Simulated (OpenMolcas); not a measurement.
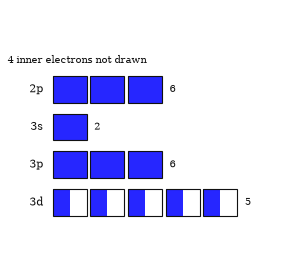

Fig. 1: The outer shells of the leading configuration of the lowest level: a box for each of the 2l + 1 orbitals, shaded by the share of the shell that is filled, with the electron count at the right.

## Multiconfigurational calculation, with input and output: Fe³⁺

Fe³⁺, among 4 point charges of −2 e at 2.26 Å, square (D4h), whose field is part of the energies. Computed at this level: state-averaged SS-CASPT2, IPEA shift 0.25, imaginary shift 0.1 hartree, closed shells 3s 3p correlated, active space 5 electrons in the shell 3d, basis ANO-RCC-VDZP, DKH2 scalar Hamiltonian, spin-orbit coupling by RASSI with atomic mean-field integrals (OpenMolcas).

**Key numbers**

- outcome: converged
- energy of the lowest spin-free term: −1275.36427 hartree
- energy of the lowest spin-orbit level: −1275.36442 hartree
- CASPT2 correlation energy: −0.2626 hartree
- largest spread among components of a term: 0.0 cm⁻¹
- lowest reference weight: 0.951
- hardware: 1 thread of Arm Neoverse V1, 24 GiB of memory available, shared host
- wall time: 7.2 s
- peak memory: 0.35 GiB

**Notes**

Limits: point charges lack covalency, field too small at true ligand charges; small active space favours high spin, ground spin may be wrong.

**The input**
```
&GATEWAY
Coord
1

Fe 0.0 0.0 0.0
Basis=ANO-RCC-VDZP
Group=XYZ
NoMove
AngMom=0.0 0.0 0.0
AMFI
XField
2 Angstrom 0
2.260000 0.000000 0.000000 -2.000000
0.000000 2.260000 0.000000 -2.000000
&SEWARD
&RASSCF
FileOrb=start.orb
Symmetry=1
Spin=6
nActEl=5 0 0
Inactive=3 6
Ras2=5 0
CIRoot=1 1 1
SDav=1
CIMx=300
Iter=120 100
PrWF=0.3
OrbListing=Nothing
MaxOrb=0
>>> COPY $Project.JobIph JOB001
&RASSCF
FileOrb=start.orb
Symmetry=1
Spin=4
nActEl=5 0 0
Inactive=3 6
Ras2=5 0
CIRoot=24 24 1
SDav=24
CIMx=300
Iter=120 100
PrWF=0.3
OrbListing=Nothing
MaxOrb=0
>>> COPY $Project.JobIph JOB002
&RASSCF
FileOrb=start.orb
Symmetry=1
Spin=2
nActEl=5 0 0
Inactive=3 6
Ras2=5 0
CIRoot=75 75 1
SDav=75
CIMx=300
Iter=120 100
PrWF=0.3
OrbListing=Nothing
MaxOrb=0
>>> COPY $Project.JobIph JOB003
&RASSI
NrOfJobIphs=3 1 24 75
1
1 2 3 4 5 6 7 8 9 10 11 12 13 14 15 16 17 18 19 20 21 22 23 24
1 2 3 4 5 6 7 8 9 10 11 12 13 14 15 16 17 18 19 20 21 22 23 24 25 26 27
28 29 30 31 32 33 34 35 36 37 38 39 40 41 42 43 44 45 46 47 48 49 50 51
52 53 54 55 56 57 58 59 60 61 62 63 64 65 66 67 68 69 70 71 72 73 74 75
IphNames
JOB001
JOB002
JOB003
EJob
SpinOrbit
DIPRint=1.0
SOCoupling=1000.0
Subsets=2
Property=9
'ANGMOM' 1 'ANGMOM' 2 'ANGMOM' 3 'MLTPL  1' 1 'MLTPL  1' 2 'MLTPL  1' 3
'AMFI' 1 'AMFI' 2 'AMFI' 3
SOProperty=3
'ANGMOM' 1 'ANGMOM' 2 'ANGMOM' 3
>>> COPY JOB001 $Project.JobIph
&CASPT2
Multistate=1 1
Frozen=2 3
IPEA=0.25
Imaginary=0.1
MaxIter=60
WThr=0.0 0.3 0.05
PrWF=0.5
NoMix
>>> COPY JOB002 $Project.JobIph
&CASPT2
Multistate=24 1 2 3 4 5 6 7 8 9 10 11 12 13 14 15 16 17 18 19 20 21 22
23 24
NoMult
Frozen=2 3
IPEA=0.25
Imaginary=0.1
MaxIter=60
WThr=0.0 0.3 0.05
PrWF=0.5
NoMix
>>> COPY JOB003 $Project.JobIph
&CASPT2
Multistate=75 1 2 3 4 5 6 7 8 9 10 11 12 13 14 15 16 17 18 19 20 21 22
23 24 25 26 27 28 29 30 31 32 33 34 35 36 37 38 39 40 41 42 43 44 45 46
47 48 49 50 51 52 53 54 55 56 57 58 59 60 61 62 63 64 65 66 67 68 69 70
71 72 73 74 75
NoMult
Frozen=2 3
IPEA=0.25
Imaginary=0.1
MaxIter=60
WThr=0.0 0.3 0.05
PrWF=0.5
NoMix
```

The file start.orb holds starting orbitals from an earlier step. A driver script formed the levels outside the program, from RASSI's spin-orbit matrix and the CASPT2 energies (for multi-state variants, the effective Hamiltonian), averaged over the components of each term or state. The log and the time are those of the CASPT2 step.

Run as:
```bash
OMP_NUM_THREADS=1 MOLCAS_MEM=1689 MOLCAS_PROJECT=a pymolcas a.inp > a.log  # once for each step of the input, in one work folder
```

**The program's output (extracts)**
```
--- CASPT2 ---
Orbital specifications:
      -----------------------

      Symmetry species                           1   2
                                                ag  au
      Frozen orbitals                            2   3
      Inactive orbitals                          1   3
      Active orbitals                            5   0
      Secondary orbitals                         7  13
      Deleted orbitals                           0   0
      Number of basis functions                 15  19
Type of calculation                        SS-CASPT2
      Fock operator                              state-specific
      IPEA shift                                 0.25
      Real shift                                 0.00
      Imaginary shift                            0.10
      The input orbitals will be transformed to quasi-canonical
Reference energy:       -1275.1016811308
      E2 (Non-variational):      -0.2625182120
      Shift correction:          -0.0000730499
      E2 (Variational):          -0.2625912620
      Total energy:           -1275.3642723927
      Residual norm:              0.0000000479
      Reference weight:           0.96165
      Contributions to the CASPT2 correlation energy
      Active & Virtual Only:         -0.0513781063
      One Inactive Excited:          -0.1354419897
      Two Inactive Excited:          -0.0756981160
::    CASPT2 Root  1     Total energy:  -1275.36427239
--- CASPT2 ---
Orbital specifications:
      -----------------------

      Symmetry species                           1   2
                                                ag  au
      Frozen orbitals                            2   3
      Inactive orbitals                          1   3
      Active orbitals                            5   0
      Secondary orbitals                         7  13
      Deleted orbitals                           0   0
      Number of basis functions                 15  19
Type of calculation                        SS-CASPT2
      Fock operator                              state-specific
      IPEA shift                                 0.25
      Real shift                                 0.00
      Imaginary shift                            0.10
      The input orbitals will be transformed to quasi-canonical
Reference energy:       -1274.9392076423
      E2 (Non-variational):      -0.2760771681
      Shift correction:          -0.0000884531
      E2 (Variational):          -0.2761656212
      Total energy:           -1275.2153732635
      Residual norm:              0.0000003632
      Reference weight:           0.95813
      Contributions to the CASPT2 correlation energy
      Active & Virtual Only:         -0.0564955656
      One Inactive Excited:          -0.1439930049
      Two Inactive Excited:          -0.0755885975
Reference energy:       -1274.9387294836
      E2 (Non-variational):      -0.2751938088
      Shift correction:          -0.0000880137
      E2 (Variational):          -0.2752818226
      Total energy:           -1275.2140113062
      Residual norm:              0.0000003272
      Reference weight:           0.95843
      Contributions to the CASPT2 correlation energy
      Active & Virtual Only:         -0.0559786392
      One Inactive Excited:          -0.1436241982
      Two Inactive Excited:          -0.0755909715
::    CASPT2 Root  1     Total energy:  -1275.21537326
::    CASPT2 Root  2     Total energy:  -1275.21401131
::    CASPT2 Root  3     Total energy:  -1275.21401131
::    CASPT2 Root  4     Total energy:  -1275.21239553
::    CASPT2 Root  5     Total energy:  -1275.20985141
::    CASPT2 Root  6     Total energy:  -1275.20985141
::    CASPT2 Root  7     Total energy:  -1275.20768489
::    CASPT2 Root  8     Total energy:  -1275.20569402
::    CASPT2 Root  9     Total energy:  -1275.20363084
::    CASPT2 Root 10     Total energy:  -1275.20404018
::    CASPT2 Root 11     Total energy:  -1275.20404018
::    CASPT2 Root 12     Total energy:  -1275.18469157
::    CASPT2 Root 13     Total energy:  -1275.18608408
::    CASPT2 Root 14     Total energy:  -1275.18381281
::    CASPT2 Root 15     Total energy:  -1275.17166298
::    CASPT2 Root 16     Total energy:  -1275.16396024
::    CASPT2 Root 17     Total energy:  -1275.16396025
::    CASPT2 Root 18     Total energy:  -1275.10667774
::    CASPT2 Root 19     Total energy:  -1275.09941591
::    CASPT2 Root 20     Total energy:  -1275.09941592
::    CASPT2 Root 21     Total energy:  -1275.09141666
::    CASPT2 Root 22     Total energy:  -1275.09141665
::    CASPT2 Root 23     Total energy:  -1275.09091477
::    CASPT2 Root 24     Total energy:  -1275.08132797
--- CASPT2 ---
Orbital specifications:
      -----------------------

      Symmetry species                           1   2
                                                ag  au
      Frozen orbitals                            2   3
      Inactive orbitals                          1   3
      Active orbitals                            5   0
      Secondary orbitals                         7  13
      Deleted orbitals                           0   0
      Number of basis functions                 15  19
Type of calculation                        SS-CASPT2
      Fock operator                              state-specific
      IPEA shift                                 0.25
      Real shift                                 0.00
      Imaginary shift                            0.10
      The input orbitals will be transformed to quasi-canonical
Reference energy:       -1274.8650532363
      E2 (Non-variational):      -0.2742733788
      Shift correction:          -0.0000867878
      E2 (Variational):          -0.2743601666
      Total energy:           -1275.1394134029
      Residual norm:              0.0000001413
      Reference weight:           0.95866
      Contributions to the CASPT2 correlation energy
      Active & Virtual Only:         -0.0532362050
      One Inactive Excited:          -0.1524379073
      Two Inactive Excited:          -0.0685992665
Reference energy:       -1274.8648744203
      E2 (Non-variational):      -0.2746996087
      Shift correction:          -0.0000892192
      E2 (Variational):          -0.2747888279
      Total energy:           -1275.1396632482
      Residual norm:              0.0000001578
      Reference weight:           0.95840
      Contributions to the CASPT2 correlation energy
      Active & Virtual Only:         -0.0534305773
      One Inactive Excited:          -0.1525908493
      Two Inactive Excited:          -0.0686781821
::    CASPT2 Root  1     Total energy:  -1275.13941340
::    CASPT2 Root  2     Total energy:  -1275.13966325
::    CASPT2 Root  3     Total energy:  -1275.13966325
::    CASPT2 Root  4     Total energy:  -1275.13927050
::    CASPT2 Root  5     Total energy:  -1275.13844794
::    CASPT2 Root  6     Total energy:  -1275.13782212
::    CASPT2 Root  7     Total energy:  -1275.13782212
::    CASPT2 Root  8     Total energy:  -1275.13728849
::    CASPT2 Root  9     Total energy:  -1275.13685604
::    CASPT2 Root 10     Total energy:  -1275.13568162
::    CASPT2 Root 11     Total energy:  -1275.13568162
::    CASPT2 Root 12     Total energy:  -1275.13517408
::    CASPT2 Root 13     Total energy:  -1275.13493674
::    CASPT2 Root 14     Total energy:  -1275.13002654
::    CASPT2 Root 15     Total energy:  -1275.12658334
::    CASPT2 Root 16     Total energy:  -1275.12658334
::    CASPT2 Root 17     Total energy:  -1275.12448002
::    CASPT2 Root 18     Total energy:  -1275.11940901
::    CASPT2 Root 19     Total energy:  -1275.12453470
::    CASPT2 Root 20     Total energy:  -1275.12097930
::    CASPT2 Root 21     Total energy:  -1275.12097930
::    CASPT2 Root 22     Total energy:  -1275.11461603
::    CASPT2 Root 23     Total energy:  -1275.11461603
::    CASPT2 Root 24     Total energy:  -1275.10834919
::    CASPT2 Root 25     Total energy:  -1275.10777240
::    CASPT2 Root 26     Total energy:  -1275.10745074
::    CASPT2 Root 27     Total energy:  -1275.10525470
::    CASPT2 Root 28     Total energy:  -1275.10696629
::    CASPT2 Root 29     Total energy:  -1275.10696629
::    CASPT2 Root 30     Total energy:  -1275.10828917
```

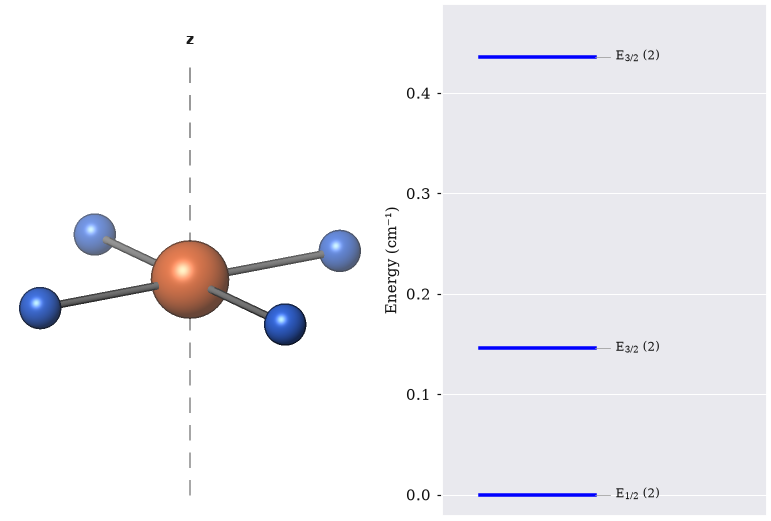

Fig. 2: Fe³⁺ (3d⁵) among 4 point charges of −2 e at 2.26 Å, arranged as: square (D4h), with its levels. Labels give the representation in O, Td, D4 or D3 as the site allows (double group for half-integer spin) where it could be assigned and, in brackets, the degeneracy; spin-free states, where drawn, share the zero of the spin-orbit levels. The ground level is E₁/₂, a Kramers doublet, 100 % from states of spin multiplicity 6. Its principal g values are 2.00, 6.01 and 6.01, easy-plane. The next level lies at 0.15 cm⁻¹ (E₃/₂).
